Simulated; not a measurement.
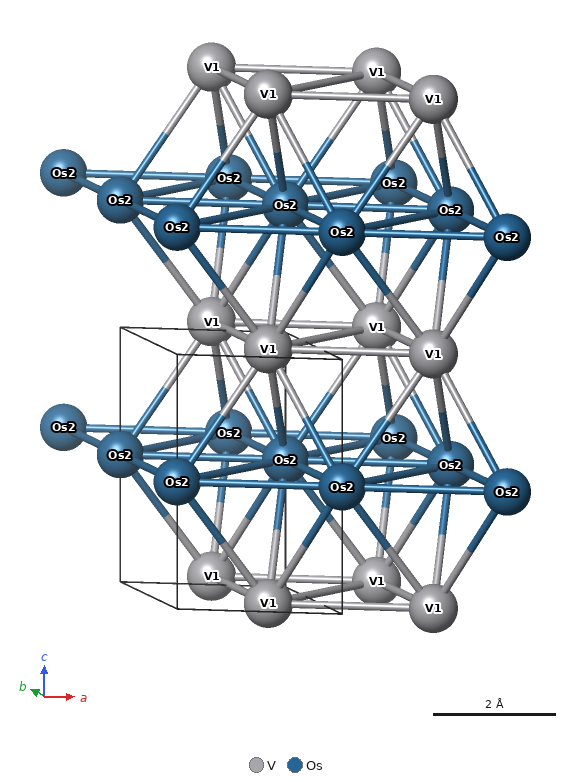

The structure (ball-and-stick view of the cell of the calculation, repeated 2 × 2 × 2, seen slightly off an axis; atoms are numbered from 1 in the order of the input).

Run report: VOs, single-point calculation

System: VOs (2 atoms in the cell).
Method: DFT, PBE, PAW with the program's default frozen-core files, scalar-relativistic, spin-polarised.

The structure derives from a Materials Project entry. It belongs to a series of runs on one base structure; here: collinear moments, PAW files. Figures and captions count atoms from 1; the log counts them from 0 in places.

### Log
```
Engine: dft, aarch64-unknown-linux-gnu
Pseudopotentials: kind: paw
Pseudopotential: V, paw, valence charge 13, recommended cutoff 420 eV (normal), V.paw
Pseudopotential: Os, paw, valence charge 16, recommended cutoff 420 eV (normal), Os.paw
Functional definition: PBE
  parameter kappa = 0.804
  parameter beta = 0.06672455060314922
  exchange = pbe_x(kappa = kappa, mu = beta*pi^2/3)
  correlation = pbe_c(beta = beta)
Crystal: 2 atoms, lattice volume = 28.160 Å³
Basis set: ecut = 420 eV, 561 PW (Γ), exchange–correlation on 40×40×60 points (8 copies of the dense FFT grid, shifted against one another)
Bands: 20, of which v1, the nominal top of the filled ones, is band 15 counted from 1 (14 counted from 0)
Symmetry: 12 space group operations
Space group: P-6m2 (ITA 187), of the structure as read, at distance tolerance 3.0e-5 Å
Magnetic group: BNS 187.209 (UNI 1439), of the structure as read, at distance tolerance 3.0e-5 Å
k-points: 56 of 600 (time reversal used)
Non-local potential: V, projectors of the file, l = 0: 3, l = 1: 2, l = 2: 3, l = 3: 1
Non-local potential: Os, projectors of the file, l = 0: 3, l = 1: 2, l = 2: 2, l = 3: 1
PAW form: soft (Blöchl's): semilocal exchange-correlation on the pseudo side does not see the compensation charge
PAW one-centre angular grid: V, 590 points (default); XC on 64 Gauss nodes
PAW one-centre angular grid: Os, 590 points (default); XC on 64 Gauss nodes
Initial density: superposition of atomic densities (chi_scale 0.1, normalization cell)
Starting moments: Σ|m| = 2 μB on 1 of 2 sites
Initial wavefunctions: pseudopotential atomic-orbital guess
Functional: x = pbe(κ = 0.804, μ = 0.2195149727645171), c = pbe(β = 0.06672455060314922)
SCF iter   1: F=—  HF=-14297.132018 eV  |F-HF|=—  |Δ(HF+E_count)|=         —  Δρ=7.14e-2 (↑7.14e-2 ↓5.03e-2)  dr2=1.47e0  dr2_m=7.10e-1  M=1.337 μB ∫|m|=1.457 μB  β_m=0.30  ethr=3.10e-3  ⟨swp⟩=4.5  Hψ=8620  notcnv=0
preconditioner: auto → none  [metal: Δε(μ)=0.001 eV  Ē_g=5.869 eV  σ=0.080 eV  W_gap=0.00  n_scr=8 (ndim 8)  ℏωp=25.2 eV  f_vac=0.000  D(μ)=2.24/eV (n_scr^D=22)  sad-step TF]
SCF iter   2: F=—  HF=-14296.985421 eV  |F-HF|=—  |Δ(HF+E_count)|=   1.47e-1  Δρ=5.41e-2 (↑5.41e-2 ↓3.60e-2)  dr2=5.74e-1  dr2_m=4.20e-1  M=1.258 μB ∫|m|=1.396 μB  β_m=0.30  ethr=3.10e-3  ⟨swp⟩=2.0  Hψ=3630  notcnv=0  defer=13
SCF iter   3: F=—  HF=-14296.941369 eV  |F-HF|=—  |Δ(HF+E_count)|=   4.41e-2  Δρ=4.30e-2 (↑1.65e-2 ↓4.30e-2)  dr2=9.50e-1  dr2_m=1.60e-1  M=1.272 μB ∫|m|=1.420 μB  β_m=0.30  ethr=1.98e-3  ⟨swp⟩=2.2  Hψ=3819  notcnv=0  defer=13
SCF iter   4: F=—  HF=-14296.902584 eV  |F-HF|=—  |Δ(HF+E_count)|=   3.88e-2  Δρ=2.42e-2 (↑2.42e-2 ↓2.26e-2)  dr2=2.46e-2  dr2_m=1.36e-1  M=1.176 μB ∫|m|=1.337 μB  β_m=0.30  ethr=1.98e-3  ⟨swp⟩=2.0  Hψ=3391  notcnv=0  defer=13
SCF iter   5: F=—  HF=-14296.920960 eV  |F-HF|=—  |Δ(HF+E_count)|=   1.84e-2  Δρ=1.88e-2 (↑1.83e-2 ↓1.88e-2)  dr2=1.67e-3  dr2_m=8.86e-2  M=1.132 μB ∫|m|=1.291 μB  β_m=0.30  ethr=8.48e-5  ⟨swp⟩=2.7  Hψ=3922  notcnv=0  defer=10
SCF iter   6: F=—  HF=-14296.933337 eV  |F-HF|=—  |Δ(HF+E_count)|=   1.24e-2  Δρ=1.54e-2 (↑1.52e-2 ↓1.54e-2)  dr2=9.94e-5  dr2_m=6.01e-2  M=1.090 μB ∫|m|=1.248 μB  β_m=0.30  ethr=5.74e-6  ⟨swp⟩=2.1  Hψ=3421  notcnv=0  defer=10
SCF iter   7: F=—  HF=-14296.941384 eV  |F-HF|=—  |Δ(HF+E_count)|=   8.05e-3  Δρ=1.28e-2 (↑1.28e-2 ↓1.28e-2)  dr2=1.66e-5  dr2_m=4.23e-2  M=1.051 μB ∫|m|=1.206 μB  β_m=0.30  ethr=3.43e-7  ⟨swp⟩=2.2  Hψ=3957  notcnv=0  defer=10
SCF iter   8: F=—  HF=-14296.946931 eV  |F-HF|=—  |Δ(HF+E_count)|=   5.55e-3  Δρ=1.10e-2 (↑1.10e-2 ↓1.08e-2)  dr2=1.29e-5  dr2_m=3.05e-2  M=1.016 μB ∫|m|=1.168 μB  β_m=0.30  ethr=5.74e-8  ⟨swp⟩=2.8  Hψ=3993  notcnv=0  defer=10
SCF iter   9: F=—  HF=-14296.950963 eV  |F-HF|=—  |Δ(HF+E_count)|=   4.03e-3  Δρ=9.38e-3 (↑9.18e-3 ↓9.38e-3)  dr2=1.45e-5  dr2_m=2.22e-2  M=0.984 μB ∫|m|=1.133 μB  β_m=0.30  ethr=4.46e-8  ⟨swp⟩=2.7  Hψ=3981  notcnv=0  defer=10
SCF iter  10: F=—  HF=-14296.953994 eV  |F-HF|=—  |Δ(HF+E_count)|=   3.03e-3  Δρ=8.31e-3 (↑8.31e-3 ↓7.92e-3)  dr2=5.58e-5  dr2_m=1.70e-2  M=0.955 μB ∫|m|=1.099 μB  β_m=0.30  ethr=4.46e-8  ⟨swp⟩=2.6  Hψ=3933  notcnv=0  defer=10
Mixer restart at iter 10: flushing history
spin-set hold released at iteration 10 (site moments contracting): the magnetisation degrees of freedom join the quasi-Newton model from the next iteration; the mixer history was flushed
SCF iter  11: F=—  HF=-14296.956361 eV  |F-HF|=—  |Δ(HF+E_count)|=   2.37e-3  Δρ=7.25e-3 (↑6.90e-3 ↓7.25e-3)  dr2=2.27e-4  dr2_m=1.29e-2  M=0.929 μB ∫|m|=1.069 μB  β_m=0.38  ethr=4.46e-8  ⟨swp⟩=2.3  Hψ=3640  notcnv=0  defer=10
SCF iter  12: F=—  HF=-14296.980906 eV  |F-HF|=—  |Δ(HF+E_count)|=   2.45e-2  Δρ=1.51e-2 (↑1.51e-2 ↓6.79e-3)  dr2=2.60e-1  dr2_m=6.87e-3  M=0.820 μB ∫|m|=0.943 μB  β_m=0.10  ethr=4.46e-8  ⟨swp⟩=3.9  Hψ=5739  notcnv=0  defer=10  recentre
SCF iter  13: F=—  HF=-14296.960319 eV  |F-HF|=—  |Δ(HF+E_count)|=   2.06e-2  Δρ=5.41e-3 (↑5.25e-3 ↓5.41e-3)  dr2=6.65e-5  dr2_m=7.32e-3  M=0.872 μB ∫|m|=1.002 μB  β_m=0.32  ethr=4.46e-8  ⟨swp⟩=3.3  Hψ=6101  notcnv=0  defer=8
SCF iter  14: F=—  HF=-14296.966155 eV  |F-HF|=—  |Δ(HF+E_count)|=   5.84e-3  Δρ=1.84e-3 (↑1.55e-3 ↓1.84e-3)  dr2=9.90e-5  dr2_m=7.22e-4  M=0.724 μB ∫|m|=0.832 μB  β_m=0.70  ethr=4.46e-8  ⟨swp⟩=3.0  Hψ=4948  notcnv=0  defer=8
SCF iter  15: F=—  HF=-14296.967777 eV  |F-HF|=—  |Δ(HF+E_count)|=   1.62e-3  Δρ=1.48e-3 (↑1.27e-3 ↓1.48e-3)  dr2=1.27e-4  dr2_m=4.78e-4  M=0.670 μB ∫|m|=0.763 μB  β_m=0.85  ethr=4.46e-8  ⟨swp⟩=3.0  Hψ=4526  notcnv=0  defer=8
SCF iter  16: F=—  HF=-14296.969496 eV  |F-HF|=—  |Δ(HF+E_count)|=   1.72e-3  Δρ=1.08e-3 (↑8.01e-4 ↓1.08e-3)  dr2=2.57e-4  dr2_m=1.76e-4  M=0.581 μB ∫|m|=0.654 μB  β_m=0.76  ethr=4.46e-8  ⟨swp⟩=3.0  Hψ=4716  notcnv=0  defer=8
SCF iter  17: F=—  HF=-14296.970201 eV  |F-HF|=—  |Δ(HF+E_count)|=   7.06e-4  Δρ=6.16e-4 (↑4.39e-4 ↓6.16e-4)  dr2=1.08e-5  dr2_m=7.06e-5  M=0.498 μB ∫|m|=0.553 μB  β_m=0.69  ethr=4.46e-8  ⟨swp⟩=3.0  Hψ=4677  notcnv=0  defer=8
SCF iter  18: F=—  HF=-14296.970642 eV  |F-HF|=—  |Δ(HF+E_count)|=   4.41e-4  Δρ=2.06e-4 (↑1.93e-4 ↓2.06e-4)  dr2=3.28e-6  dr2_m=9.52e-6  M=0.395 μB ∫|m|=0.435 μB  β_m=0.94  ethr=3.71e-8  ⟨swp⟩=3.0  Hψ=4720  notcnv=0  defer=10
SCF iter  19: F=—  HF=-14296.970681 eV  |F-HF|=—  |Δ(HF+E_count)|=   3.85e-5  Δρ=9.94e-5 (↑9.94e-5 ↓7.04e-5)  dr2=4.43e-6  dr2_m=9.84e-7  M=0.368 μB ∫|m|=0.406 μB  β_m=0.88  ethr=1.13e-8  ⟨swp⟩=2.9  Hψ=4280  notcnv=0  defer=11
SCF iter  20: F=—  HF=-14296.970684 eV  |F-HF|=—  |Δ(HF+E_count)|=   3.41e-6  Δρ=1.35e-4 (↑1.35e-4 ↓1.29e-4)  dr2=4.11e-5  dr2_m=1.68e-7  M=0.364 μB ∫|m|=0.402 μB  β_m=0.62  ethr=1.13e-8  ⟨swp⟩=2.0  Hψ=3811  notcnv=0  defer=11  recentre
SCF iter  21: F=—  HF=-14296.970682 eV  |F-HF|=—  |Δ(HF+E_count)|=   1.99e-6  Δρ=8.81e-5 (↑8.01e-5 ↓8.81e-5)  dr2=1.42e-5  dr2_m=2.19e-7  M=0.364 μB ∫|m|=0.401 μB  β_m=0.47  ethr=1.13e-8  ⟨swp⟩=2.0  Hψ=3156  notcnv=0  defer=11
iter 22 did not close the SCF: its close was put off for a magnetic moment that had not settled (scf_convergence_deferred on its scf_iter line)
SCF iter  22: F=-14296.970682 eV  HF=-14296.970682 eV  |F-HF|=2.77e-8  |Δ(HF+E_count)|=   5.69e-7  Δρ=1.06e-5 (↑1.06e-5 ↓1.06e-5)  dr2=1.33e-9  dr2_m=2.86e-8  M=0.361 μB ∫|m|=0.398 μB  β_m=0.69  ethr=3.45e-10  ⟨swp⟩=3.0  Hψ=7667  notcnv=0
iter 23 did not close the SCF: its close was put off for a magnetic moment that had not settled (scf_convergence_deferred on its scf_iter line)
SCF iter  23: F=-14296.970682 eV  HF=-14296.970682 eV  |F-HF|=1.85e-9  |Δ(HF+E_count)|=   3.06e-8  Δρ=2.52e-6 (↑2.52e-6 ↓2.39e-6)  dr2=4.56e-10  dr2_m=1.39e-9  M=0.359 μB ∫|m|=0.397 μB  β_m=0.74  ethr=4.59e-12  ⟨swp⟩=1.0  Hψ=7440  notcnv=0
iter 24 did not close the SCF: its close was put off for a magnetic moment that had not settled (scf_convergence_deferred on its scf_iter line)
SCF iter  24: F=-14296.970682 eV  HF=-14296.970682 eV  |F-HF|=5.82e-11  |Δ(HF+E_count)|=   8.45e-9  Δρ=1.37e-6 (↑1.35e-6 ↓1.37e-6)  dr2=2.25e-10  dr2_m=4.30e-10  M=0.360 μB ∫|m|=0.397 μB  β_m=0.70  ethr=1.57e-12  ⟨swp⟩=1.0  Hψ=7008  notcnv=0
SCF iter  25: F=-14296.970682 eV  HF=-14296.970682 eV  |F-HF|=7.28e-12  |Δ(HF+E_count)|=   3.81e-9  Δρ=6.85e-7 (↑6.85e-7 ↓5.55e-7)  dr2=5.55e-11  dr2_m=8.81e-11  M=0.360 μB ∫|m|=0.398 μB  ethr=1.00e-12  ⟨swp⟩=1.0  Hψ=7225  notcnv=0
SCF 1 converged in 25 iterations: F = -14296.970682 eV  dr2 = 5.55e-11
  greatest PAW one-centre occupation: 1.000 electrons in one spin orbital (limit 2), on the Os atom at site 1 (counted from 0), in its partial waves of l = 0
```

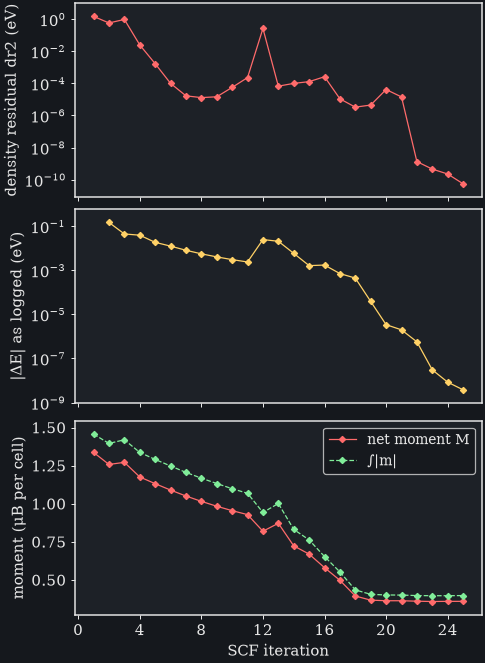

Convergence of the self-consistent field: density residual dr2, size of the energy change and magnetic moment against the SCF iteration. The residual falls unevenly and jumps up by a factor of two or more 5 times on the way down. The net moment goes from 1.3 to 0.4 μB per cell.

```
SCF converged after 25 iterations
Magnetization: 0.3600 μB (14.6800 up, 14.3200 down)
Absolute magnetization: 0.3984 μB (∫|ρ↑−ρ↓|, with the PAW one-centre terms)
Spin contamination: 0.0099 ħ² per cell (⟨S²⟩ above its minimum at these occupations)
Per-site moments (μB) at R_I (Å): [(0.30903718184299817, 1.0974490737266047), (-0.015041575668246663, 1.0974490737266047)]
Free energy (F): -14296.970682 eV
Harris-Foulkes:  -14296.970682 eV  (|F-HF|=7.28e-12)
Internal energy: -14296.902856 eV  (E = F + TS)
E sigma→0 (E₀):  -14296.936769 eV
Entropy (-TS):   -0.067826 eV (-33.913 meV/atom)
Fermi energy:    20.686086 eV
--- Per-component energies (eV) ---
  E_band       = -235.046243
  E_kinetic    = 897.987903
  E_local      = -1751.080490  (includes V_loc(G=0)·N_el)
  E_nonlocal   = -47.500773
  E_hartree    = 760.859131
  E_xc         = -397.039470
  E_vxc        = -449.269653  (∫ρ·V_xc dr)
  E_paw        = -10124.323466  (= ΣΔE_a)
  E_vpaw       = -406.901374  (= ΣTr[D̂ρ^β])
  E_aug_tail   = 0.000175  (compensation charges beyond the density's cutoff)
  E_ewald      = -3635.805867
  E_smearing   = -0.067826  (= −TS)
  E_closure    = -0.000000  (closes the sum)
  Σ components = -14296.970682   (vs F -14296.970682, Δ=0.00e0)
--- Forces (eV/Å), atoms counted from 1 ---
  atom   1  V     -0.00000000     0.00000000     0.00000000
  atom   2  Os     0.00000000    -0.00000000    -0.00000000
  max |Σ_I F_I| component: 3.70e-17 eV/Å
--- Stress (GPa, compression-positive) ---
       -1.123792      -0.000000      -0.000000
        0.000000      -1.123792       0.000000
       -0.000000       0.000000      -1.211419
  P = ⅓ Tr σ = -1.1530 GPa (-11.530 kbar)
--- Band table (eV; the first three rows and the last of 112) ---
  k-point 0 ↑: bands = ["-65.1630", "-43.4877", "-24.5361", "-24.3256", "-24.3256", "-17.2853", "-17.0610", "-17.0610", "11.7242", "15.2564", "18.6121", "18.6121", "20.3017", "20.5561", "20.5561", "20.8892", "20.8892", "21.7357", "23.1921", "23.1921"]
  k-point 1 ↑: bands = ["-65.1630", "-43.4882", "-24.5287", "-24.3254", "-24.3254", "-17.2996", "-17.0613", "-17.0613", "11.9738", "15.3470", "18.5327", "18.5327", "20.0290", "20.3154", "20.3154", "21.0057", "21.2564", "21.2564", "23.2188", "23.2188"]
  k-point 2 ↑: bands = ["-65.1629", "-43.4890", "-24.5140", "-24.3250", "-24.3250", "-17.3282", "-17.0620", "-17.0620", "12.5705", "15.5554", "18.4142", "18.4142", "18.9365", "19.9858", "19.9858", "20.2587", "21.9514", "21.9514", "23.1129", "23.1129"]
  k-point 55 ↓: bands = ["-65.1158", "-43.0953", "-24.8661", "-24.7377", "-24.4341", "-17.1274", "-17.0347", "-16.9712", "16.5347", "17.1019", "17.5457", "17.6005", "18.2124", "19.9622", "21.1405", "21.4938", "23.2282", "23.5169", "27.3857", "28.1832"]
```

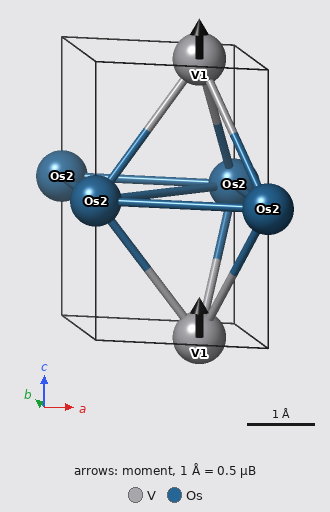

Magnetic moments of the sites as black arrows (ball-and-stick view of the cell of the calculation, seen slightly off an axis; atoms are numbered from 1 in the order of the input); small moments hardly show. The run is collinear, so the axis drawn is arbitrary. Site moments: V1 (0.31 μB). They are counted near the atoms and needn't add up to the moment of the cell.

This output came from the following input.

### Input
```yaml
crystal:
  lattice:
    - [2.763412006, 0.0, 0.0]
    - [-1.381706003, 2.3931849983, 0.0]
    - [0.0, 0.0, 4.258021]
  atoms:
    - { symbol: V, position: [0.6666666667, 0.3333333333, 0.0], spin: 2.0 }
    - { symbol: Os, position: [0.0, 0.0, 0.5] }
magnetization:
  spin_polarized: true
kpoints:
  mp_grid: { grid: [10, 10, 6] }
scf:
  occupations: { method: fermi_dirac, width: 0.08 }
  lower_state_search: "off"
hamiltonian:
  xc: pbe
  pseudopotentials: { kind: paw }
output:
  forces: true
  stress: true
  eigenvalues: true
```

Run as:
```bash
dft run input.yaml --threads 2 --pin off --max-ram 3072MiB --backend cpu --events-out ev --progress --plain --runs-dir out
```

### Results in brief

| quantity | value |
| --- | --- |
| outcome | converged |
| space group (tolerance 0.01 Å) | P-6m2 (187) |
| electrons treated | 29 |
| free energy | −14296.9707 eV |
| Fermi energy | 20.686 eV |
| net moment of the cell | 0.36 μB |
| integrated absolute moment | 0.40 μB |
| pressure | −1.15 GPa |
| largest force (length of the vector) | under 0.001 eV/Å |
| hardware | 2 threads of Arm Neoverse V1, 24 GiB of memory available, shared host |
| wall time | 7.9 s (CPU time 15 s) |
| peak memory | 0.34 GiB |

### Remarks

Spin–orbit coupling is left out, which matters for Os.
